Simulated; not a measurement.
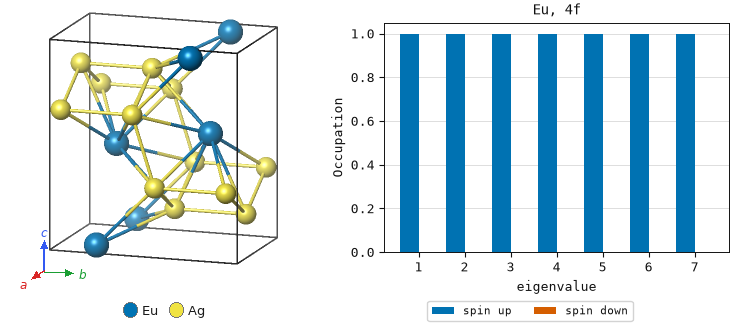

Eigenvalues of the local occupation matrix of the f shell (Löwdin-orthogonalised atomic projectors). The structure is drawn too.

System: EuAg2, space group Imma, 6 atoms in the cell, EuAg2 type.

```cif
data_structure
_symmetry_space_group_name_H-M 'P 1'
_symmetry_Int_Tables_number 1
_cell_length_a 6.0273
_cell_length_b 6.0273
_cell_length_c 6.0273
_cell_angle_alpha 133.556
_cell_angle_beta 103.196
_cell_angle_gamma 94.741
_cell_volume 145.28
loop_
_atom_site_label
_atom_site_type_symbol
_atom_site_fract_x
_atom_site_fract_y
_atom_site_fract_z
_atom_site_occupancy
Eu1 Eu 0.29000 0.04000 0.25000 1
Eu2 Eu 0.71000 0.96000 0.75000 1
Ag1 Ag 0.89000 0.33000 0.56000 1
Ag2 Ag 0.27000 0.33000 0.94000 1
Ag3 Ag 0.11000 0.67000 0.44000 1
Ag4 Ag 0.73000 0.67000 0.06000 1
```

DFT PBE+U, scalar-relativistic, plane waves, PAW, Ueff = 7 eV on Eu f, spin-polarised, 4×4×4 k mesh.

Q: What configuration do these occupations show?

A: Counting eigenvalues over 0.6 as filled, Eu has 7 filled f states (f⁷), 7 up and 0 down; the eigenvalues sum to 7.0.

The atoms aren't at rest in this cell (largest force 0.5 eV/Å), so the relaxed material can differ. The k mesh is coarse for this system. Spin-orbit coupling is left out, which matters for Eu. Open shells can settle in several states, and this one need not be the lowest.

Time and hardware: the PBE+U single point behind this (6 atoms in its input) needed 12 s on 8 threads of Arm Neoverse V1, with a peak memory of 0.94 GiB. The command was `dft run input.yaml --threads 8 --pin off --max-ram 15360MiB --backend cpu --events-out ev --progress --plain --runs-dir out`. The host was shared, and the program was a development build.
